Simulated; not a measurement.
**Single-point calculation of TaO₂**

- system: TaO₂ (P4₂/mnm, 6 atoms in the cell)
- method: DFT PBEsol, scalar-relativistic, plane waves, PAW, spin-polarised

The structure derives from a Materials Project entry.

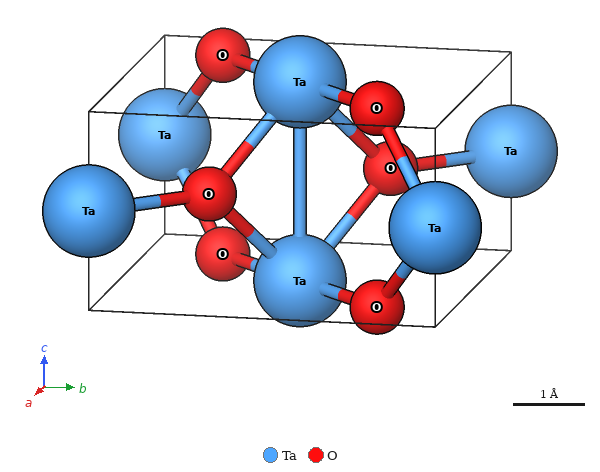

*The structure as given in the input (ball-and-stick view of the cell of the calculation, seen slightly off an axis). An atom can appear more than once, as a periodic image.*

Near neighbours in the periodic cell (some may lie outside the picture): Ta has 6 O at 2.02 to 2.09 Å and 2 Ta at 2.88 Å; O has 3 Ta at 2.02 to 2.09 Å.

The input:
```yaml
crystal:
  lattice:
    - [5.007146, 0.0, 0.0]
    - [0.0, 5.007146, 0.0]
    - [0.0, 0.0, 2.876101]
  atoms:
    - { symbol: Ta, position: [0.0, 0.0, 0.5], spin: 1.0 }
    - { symbol: Ta, position: [0.5, 0.5, 0.0], spin: 1.0 }
    - { symbol: O, position: [0.714724, 0.285276, 0.5] }
    - { symbol: O, position: [0.285276, 0.714724, 0.5] }
    - { symbol: O, position: [0.214724, 0.214724, 0.0] }
    - { symbol: O, position: [0.785276, 0.785276, 0.0] }
basis:
  ecutwfc: 420
kpoints:
  mp_grid: { grid: [4, 4, 6] }
hamiltonian:
  xc: pbesol
scf:
  occupations: { method: gaussian, width: 0.1 }
  lower_state_search: "off"
output:
  forces: true
  stress: true
  eigenvalues: true
  populations: true
magnetization:
  spin_polarized: true
```

Machine: 1 thread of Intel Xeon @ 2.90GHz (Ice Lake), 192 GiB of memory available, shared host.

Launched with:
```bash
dft run input.yaml --threads 1 --pin off --max-ram 2560MiB --backend cpu --events-out ev --progress --plain --runs-dir out
```

What the program printed:
```
Engine: dft, x86_64-unknown-linux-gnu
Pseudopotentials: kind: paw
Pseudopotential: Ta, paw, valence charge 13, recommended cutoff 420 eV (normal), Ta.paw
Pseudopotential: O, paw, valence charge 6, recommended cutoff 420 eV (normal), O.paw
Functional definition: PBEsol
  exchange = pbesol_x
  correlation = pbesol_c
Crystal: 6 atoms, lattice volume = 72.108 Å³
Basis set: ecut = 420 eV, 1413 PW (Γ), exchange–correlation on 72×72×40 points (8 copies of the dense FFT grid, shifted against one another)
Bands: 32, of which v1, the nominal top of the filled ones, is band 25 counted from 1 (24 counted from 0)
Symmetry: 16 space group operations
Space group: P42/mnm (ITA 136), of the structure as read, at distance tolerance 4.2e-5 Å
Magnetic group: BNS 136.495 (UNI 1155), of the structure as read, at distance tolerance 4.2e-5 Å
k-points: 24 of 96
Non-local potential: Ta, projectors of the file, l = 0: 3, l = 1: 2, l = 2: 2, l = 3: 1
Non-local potential: O, projectors of the file, l = 0: 2, l = 1: 2, l = 2: 1
PAW form: soft (Blöchl's): semilocal exchange-correlation on the pseudo side does not see the compensation charge
PAW frozen core: Ta, regenerated for the run's functional, and the local potential with it (the file was generated under x = pbe(κ = 0.804, μ = 0.2195149727645171), c = pbe(β = 0.06672455060314922))
PAW frozen core: O, regenerated for the run's functional, and the local potential with it (the file was generated under x = pbe(κ = 0.804, μ = 0.2195149727645171), c = pbe(β = 0.06672455060314922))
PAW one-centre angular grid: Ta, 590 points (default); XC on 64 Gauss nodes
PAW one-centre angular grid: O, 110 points (default); XC on 64 Gauss nodes
Initial density: superposition of atomic densities (chi_scale 0.1, normalization cell, long waves kept (reshape's long-wave potential 0.00 eV rms))
Starting moments: Σ|m| = 2 μB on 2 of 6 sites
Initial wavefunctions: pseudopotential atomic-orbital guess
Functional: x = pbesol(κ = 0.804, μ = 0.12345679012345678), c = pbesol(β = 0.046)
SCF iter   1: F=—  HF=-21862.137659 eV  |F-HF|=—  |Δ(HF+E_count)|=         —  Δρ=4.74e-2 (↑3.07e-2 ↓4.74e-2)  dr2=1.75e0  dr2_m=5.24e-1  M=0.454 μB ∫|m|=0.577 μB  β_m=0.30  ethr=3.10e-3  ⟨swp⟩=5.6  Hψ=6496  notcnv=0
preconditioner: auto → Kerker (q_TF=auto, 2.567 Å⁻¹)  [metal: Δε(μ)=0.057 eV  Ē_g=11.345 eV  σ=0.100 eV  W_gap=0.30  n_scr=22 (ndim 8)  ℏωp=25.5 eV  f_vac=0.000  D(μ)=2.90/eV (n_scr^D=22)]
spin=Collinear: Kerker preconditioning applied to the charge; magnetization (m = ρ↑ − ρ↓) channel mixes plain (no charge-response kernel on spin).
SCF iter   2: F=—  HF=-21862.098475 eV  |F-HF|=—  |Δ(HF+E_count)|=   3.92e-2  Δρ=3.50e-2 (↑2.29e-2 ↓3.50e-2)  dr2=1.12e0  dr2_m=2.72e-1  M=0.416 μB ∫|m|=0.511 μB  β_m=0.30  ethr=3.10e-3  ⟨swp⟩=1.0  Hψ=1920  notcnv=0
SCF iter   3: F=—  HF=-21861.857373 eV  |F-HF|=—  |Δ(HF+E_count)|=   2.41e-1  Δρ=1.52e-2 (↑1.52e-2 ↓1.37e-2)  dr2=7.24e-2  dr2_m=1.18e-1  M=0.542 μB ∫|m|=0.589 μB  β_m=0.30  ethr=2.23e-3  ⟨swp⟩=2.9  Hψ=2822  notcnv=0  defer=2
SCF iter   4: F=—  HF=-21861.883426 eV  |F-HF|=—  |Δ(HF+E_count)|=   2.61e-2  Δρ=1.09e-2 (↑1.09e-2 ↓1.01e-2)  dr2=3.86e-2  dr2_m=6.45e-2  M=0.495 μB ∫|m|=0.537 μB  β_m=0.30  ethr=1.45e-4  ⟨swp⟩=1.0  Hψ=1903  notcnv=0  defer=91
SCF iter   5: F=—  HF=-21861.900262 eV  |F-HF|=—  |Δ(HF+E_count)|=   1.68e-2  Δρ=7.66e-3 (↑7.66e-3 ↓7.28e-3)  dr2=6.13e-3  dr2_m=3.56e-2  M=0.456 μB ∫|m|=0.493 μB  β_m=0.30  ethr=7.73e-5  ⟨swp⟩=2.2  Hψ=2026  notcnv=0  defer=91
SCF iter   6: F=—  HF=-21861.907618 eV  |F-HF|=—  |Δ(HF+E_count)|=   7.36e-3  Δρ=5.67e-3 (↑5.63e-3 ↓5.67e-3)  dr2=1.25e-3  dr2_m=2.05e-2  M=0.415 μB ∫|m|=0.448 μB  β_m=0.30  ethr=1.23e-5  ⟨swp⟩=2.5  Hψ=2422  notcnv=0  defer=91
SCF iter   7: F=—  HF=-21861.912215 eV  |F-HF|=—  |Δ(HF+E_count)|=   4.60e-3  Δρ=4.32e-3 (↑4.32e-3 ↓4.31e-3)  dr2=5.92e-4  dr2_m=1.20e-2  M=0.382 μB ∫|m|=0.412 μB  β_m=0.30  ethr=2.50e-6  ⟨swp⟩=2.2  Hψ=2018  notcnv=0  defer=91
Mixer restart at iter 7: flushing history
spin-set hold released at iteration 7 (site moments contracting): the magnetisation degrees of freedom join the quasi-Newton model from the next iteration; the mixer history was flushed
SCF iter   8: F=—  HF=-21861.914845 eV  |F-HF|=—  |Δ(HF+E_count)|=   2.63e-3  Δρ=3.40e-3 (↑3.37e-3 ↓3.40e-3)  dr2=4.26e-4  dr2_m=7.41e-3  M=0.350 μB ∫|m|=0.377 μB  β_m=0.63  ethr=1.18e-6  ⟨swp⟩=1.6  Hψ=1684  notcnv=0  defer=91
SCF iter   9: F=—  HF=-21861.921073 eV  |F-HF|=—  |Δ(HF+E_count)|=   6.23e-3  Δρ=9.73e-4 (↑9.65e-4 ↓9.73e-4)  dr2=8.59e-5  dr2_m=6.04e-4  M=0.204 μB ∫|m|=0.220 μB  β_m=0.82  ethr=8.52e-7  ⟨swp⟩=2.3  Hψ=2728  notcnv=0  defer=91
SCF iter  10: F=—  HF=-21861.923225 eV  |F-HF|=—  |Δ(HF+E_count)|=   2.15e-3  Δρ=5.95e-4 (↑4.68e-4 ↓5.95e-4)  dr2=1.56e-4  dr2_m=1.42e-4  M=0.098 μB ∫|m|=0.107 μB  β_m=0.86  ethr=1.72e-7  ⟨swp⟩=2.9  Hψ=3071  notcnv=0  defer=93
SCF iter  11: F=—  HF=-21861.923815 eV  |F-HF|=—  |Δ(HF+E_count)|=   5.90e-4  Δρ=2.32e-4 (↑2.32e-4 ↓1.94e-4)  dr2=4.99e-5  dr2_m=1.61e-5  M=0.027 μB ∫|m|=0.031 μB  β_m=0.85  ethr=1.72e-7  ⟨swp⟩=2.5  Hψ=2868  notcnv=0  defer=93
SCF iter  12: F=—  HF=-21861.923876 eV  |F-HF|=—  |Δ(HF+E_count)|=   6.11e-5  Δρ=9.06e-5 (↑7.37e-5 ↓9.06e-5)  dr2=3.01e-6  dr2_m=3.84e-6  M=0.010 μB ∫|m|=0.011 μB  β_m=0.93  ethr=9.98e-8  ⟨swp⟩=2.0  Hψ=2569  notcnv=0  defer=93
SCF iter  13: F=—  HF=-21861.923889 eV  |F-HF|=—  |Δ(HF+E_count)|=   1.23e-5  Δρ=1.78e-5 (↑1.69e-5 ↓1.78e-5)  dr2=2.39e-7  dr2_m=1.34e-7  M=0.002 μB ∫|m|=0.003 μB  β_m=0.96  ethr=6.01e-9  ⟨swp⟩=2.1  Hψ=2669  notcnv=0  defer=93
SCF iter  14: F=—  HF=-21861.923889 eV  |F-HF|=—  |Δ(HF+E_count)|=   4.64e-7  Δρ=5.64e-6 (↑4.22e-6 ↓5.64e-6)  dr2=1.05e-7  dr2_m=3.32e-9  M=0.000 μB ∫|m|=0.000 μB  β_m=0.98  ethr=2.00e-10  ⟨swp⟩=10.4  Hψ=6630  notcnv=0
iter 15 did not close the SCF: its close was put off for a magnetic moment that had not settled (scf_convergence_deferred on its scf_iter line)
SCF iter  15: F=-21861.923889 eV  HF=-21861.923889 eV  |F-HF|=2.95e-9  |Δ(HF+E_count)|=   4.41e-8  Δρ=1.33e-6 (↑1.33e-6 ↓1.26e-6)  dr2=9.09e-9  dr2_m=1.93e-10  M=0.000 μB ∫|m|=0.000 μB  β_m=0.99  ethr=2.00e-10  ⟨swp⟩=3.9  Hψ=4524  notcnv=0
iter 16 did not close the SCF: its close was put off for a magnetic moment that had not settled (scf_convergence_deferred on its scf_iter line)
SCF iter  16: F=-21861.923889 eV  HF=-21861.923889 eV  |F-HF|=1.49e-10  |Δ(HF+E_count)|=   4.51e-9  Δρ=4.39e-7 (↑4.39e-7 ↓4.11e-7)  dr2=2.48e-10  dr2_m=7.28e-11  M=0.000 μB ∫|m|=0.000 μB  β_m=1.00  ethr=1.82e-11  ⟨swp⟩=1.4  Hψ=3936  notcnv=0
SCF iter  17: F=-21861.923889 eV  HF=-21861.923889 eV  |F-HF|=1.82e-11  |Δ(HF+E_count)|=  2.80e-10  Δρ=8.80e-8 (↑6.59e-8 ↓8.80e-8)  dr2=8.39e-12  dr2_m=2.19e-12  M=-0.000 μB ∫|m|=0.000 μB  ethr=1.00e-12  ⟨swp⟩=1.0  Hψ=4298  notcnv=0
WARN: the starting moments were not kept: the SCF closed with an absolute magnetisation of 7.7e-6 μB, where they sum to 2 μB in size (2 sites). That is at most 0.1 of that sum. Measured as dr2_m measures the in/out step, that magnetisation stands 5.8e-12 eV from none, at or under the dr2_threshold of 1.0e-7 eV: it is no larger than a step whose dr2_m would equal this threshold. The system may hold no moment; this SCF shows only that its start led to no more than that. To try another start: raise the starting moments (crystal.atoms[].spin, magnetization.per_species, magnetization.initial_magnetization, or on a non-collinear deck that types none of these the spinor_matrix: blocks that start its atoms; where the total moment is fixed, keep their sum and leave initial_magnetization as it is; typed ones take the place of any that the run laid by itself, positive ones on a crystal's lanthanoids without a Hubbard term where scf.initial_density.shell_occupations: [] is typed) or, if the notice of its spin-set hold's release reads "site moments contracting" or "site moments show no strong build", lengthen the hold (scf.mixing.spin_hold: { on: { confirm: 4 } }). Each may lead to a state that holds a moment. A second SCF, from the converged charge density, with the starting moments and any scf.initial_density.shell_occupations laid on it anew, would have followed, and was not run: the deck does not ask for one (magnetization.retry_lost_moments is false, the default). To let it run, set magnetization.retry_lost_moments: true and run the deck again, where that key's refused combinations let it; where memory then withholds it, that run's warning says so.
SCF 1 converged in 17 iterations: F = -21861.923889 eV  dr2 = 8.39e-12
  greatest PAW one-centre occupation: 1.000 electrons in one spin orbital (limit 2), on the Ta atom at site 0 (counted from 0), in its partial waves of l = 0
```

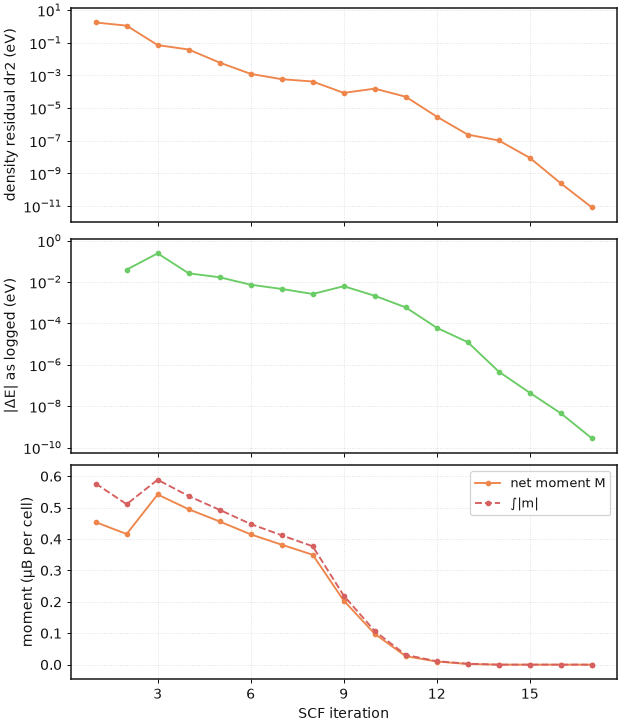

*Convergence of the self-consistent field: density residual dr2, size of the energy change and magnetic moment against the SCF iteration.*

The residual falls almost steadily, with no more than small rises. The net moment goes from 0.5 to 0.0 μB per cell, and ∫|m| falls to zero.

```
SCF converged after 17 iterations
Magnetization: -0.0000 μB (25.0000 up, 25.0000 down)
Absolute magnetization: 0.0000 μB (∫|ρ↑−ρ↓|, with the PAW one-centre terms)
Spin contamination: 0.0000 ħ² per cell (⟨S²⟩ above its minimum at these occupations)
Per-site moments (μB) at R_I (Å): [(-1.4345105615805285e-6, 0.8332866843793602), (-1.434510561571051e-6, 0.8332866843793602), (1.6445022865427049e-9, 0.8332866843793602), (1.6445021956747774e-9, 0.8332866843793602), (1.6445023198147705e-9, 0.8332866843793602), (1.6445022226215238e-9, 0.8332866843793602)]
Free energy (F): -21861.923889 eV
Harris-Foulkes:  -21861.923889 eV  (|F-HF|=1.82e-11)
Internal energy: -21861.906495 eV  (E = F + TS)
E sigma→0 (E₀):  -21861.915192 eV
Entropy (-TS):   -0.017394 eV (-2.899 meV/atom)
Fermi energy:    13.083146 eV
--- Per-component energies (eV) ---
  E_band       = -359.334030
  E_kinetic    = 1426.468787
  E_local      = -2876.418872  (includes V_loc(G=0)·N_el)
  E_nonlocal   = 226.275513
  E_hartree    = 1007.638000
  E_xc         = -722.579566
  E_vxc        = -777.918371  (∫ρ·V_xc dr)
  E_paw        = -17154.476596  (= ΣΔE_a)
  E_vpaw       = -373.027527  (= ΣTr[D̂ρ^β])
  E_aug_tail   = 0.010333  (compensation charges beyond the density's cutoff)
  E_ewald      = -3769.392539
  E_core_change = 0.568445  (= ΣΔE_core)
  E_smearing   = -0.017394  (= −TS)
  E_closure    = 0.000000  (closes the sum)
  Σ components = -21861.923889   (vs F -21861.923889, Δ=0.00e0)
--- Forces (eV/Å), atoms counted from 1 ---
  atom   1  Ta     0.00000000    -0.00000000     0.00000000
  atom   2  Ta     0.00000000     0.00000000     0.00000000
  atom   3  O     -0.04352212     0.04352212     0.00000000
  atom   4  O      0.04352212    -0.04352212     0.00000000
  atom   5  O     -0.04352212    -0.04352212     0.00000000
  atom   6  O      0.04352212     0.04352212     0.00000000
  max |Σ_I F_I| component: 1.39e-17 eV/Å
--- Stress (GPa, compression-positive) ---
       -7.837100       0.000000       0.000000
        0.000000      -7.837100       0.000000
        0.000000       0.000000      -7.999847
  P = ⅓ Tr σ = -7.8913 GPa (-78.913 kbar)
--- Band table (eV; the first three rows and the last of 48) ---
  k-point 0 ↑: bands = ["-56.4879", "-56.4833", "-23.3014", "-23.3014", "-22.9697", "-22.9697", "-22.5916", "-22.5647", "-7.8606", "-6.9714", "-6.0263", "-6.0263", "3.8185", "4.4018", "5.0777", "7.1654", "7.1654", "7.5593", "7.5593", "8.7885", "9.2352", "9.2352", "9.5073", "10.0114", "11.3940", "11.7697", "13.5291", "14.8376", "14.8376", "15.8681", "17.0384", "17.1958"]
  k-point 1 ↑: bands = ["-56.4752", "-56.4712", "-23.2742", "-23.2742", "-22.9316", "-22.9316", "-22.8210", "-22.7997", "-7.5550", "-6.7722", "-6.1591", "-6.1591", "4.4091", "4.8209", "5.4241", "6.3072", "6.3072", "7.6786", "8.2748", "8.2748", "8.3511", "8.8378", "8.8378", "9.8760", "12.4102", "12.7220", "13.4923", "14.4232", "14.4232", "16.8304", "17.0200", "17.6543"]
  k-point 2 ↑: bands = ["-56.4495", "-56.4472", "-23.2550", "-23.2446", "-23.2210", "-23.2210", "-22.8520", "-22.8520", "-6.8945", "-6.4363", "-6.4363", "-6.4230", "5.4797", "5.5767", "5.9074", "5.9074", "6.1323", "6.4036", "6.7967", "7.5739", "7.5739", "8.7086", "8.7086", "9.1572", "13.7672", "14.2419", "14.2419", "14.7675", "15.1543", "15.8635", "18.4366", "18.8719"]
  k-point 23 ↓: bands = ["-56.4359", "-56.4359", "-23.4581", "-23.4581", "-23.1962", "-23.1962", "-22.8114", "-22.8114", "-6.6279", "-6.6279", "-6.3406", "-6.3406", "5.4047", "5.4047", "5.5626", "5.5626", "6.4169", "6.4169", "6.6326", "6.6326", "8.5796", "8.5796", "9.3340", "9.3340", "13.7579", "13.7579", "14.2052", "14.2052", "17.3122", "17.3122", "19.0801", "19.0801"]
--- Löwdin populations: 6 sites ---
  site symbol       q [e]    m [muB]
     0     Ta     11.5969    -0.0000
     1     Ta     11.5969    -0.0000
     2      O      6.6487     0.0000
     3      O      6.6487     0.0000
     4      O      6.6487     0.0000
     5      O      6.6487     0.0000
  spilling = 0.004232 (of n_electrons = 50.000000)
```

Summary:

```json
{"quantity": "outcome", "value": "converged"}
{"quantity": "space group (tolerance 0.01 Å)", "value": "P4₂/mnm (136)"}
{"quantity": "electrons treated", "value": "50"}
{"quantity": "free energy", "value": "−21861.9239 eV"}
{"quantity": "Fermi energy", "value": "13.083 eV"}
{"quantity": "gap on the k-point mesh", "value": "none (metallic)"}
{"quantity": "net moment of the cell", "value": "0.00 μB"}
{"quantity": "integrated absolute moment", "value": "0.00 μB"}
{"quantity": "pressure", "value": "−7.89 GPa"}
{"quantity": "largest force (length of the vector)", "value": "0.062 eV/Å"}
{"quantity": "wall time", "value": "12 s"}
{"quantity": "peak memory", "value": "0.41 GiB"}
```

Remarks:

The program warns: some starting moments were not kept. Spin–orbit coupling is left out, which matters for Ta. The cell is under a tension of 7.9 GPa at this level, so it is not at its equilibrium volume.
